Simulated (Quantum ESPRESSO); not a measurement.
# MgO: crystal structure

Periclase (MgO) (space group Fm3̄m, No. 225), a = 4.162 Å. Cell and atoms were relaxed with LDA in Quantum ESPRESSO.

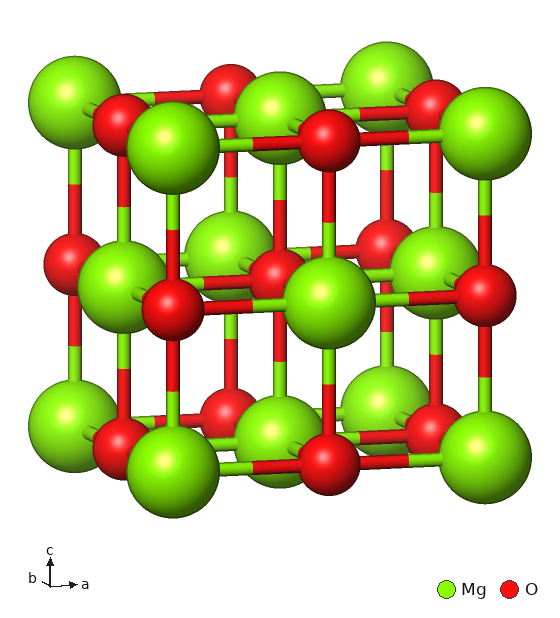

An atom on a face belongs half to this cell, one on an edge a quarter and one at a corner an eighth, since the neighbouring cells share it. That gives:

```
element        place  drawn  share of each  atoms
     Mg  at a corner      8            1/8      1
     Mg    on a face      6            1/2      3
      O   on an edge     12            1/4      3
      O       inside      1              1      1
```

So the cell holds 4 Mg and 4 O, which is four formula units of MgO.

Its volume is 72.07 Å³ and the atoms in it weigh 161.22 u, so the density is 161.22 × 1.6605 / 72.07 = 3.71 g/cm³.

Run time: 4.9 s on 8 MPI ranks of Arm Neoverse V1, shared host (Quantum ESPRESSO's pw.x, cell relaxation, LDA, MgO, 2 atoms, k-mesh 10×10×10, cutoff 612.3 eV).

[This study's Quantum ESPRESSO runs used version 7.5.]
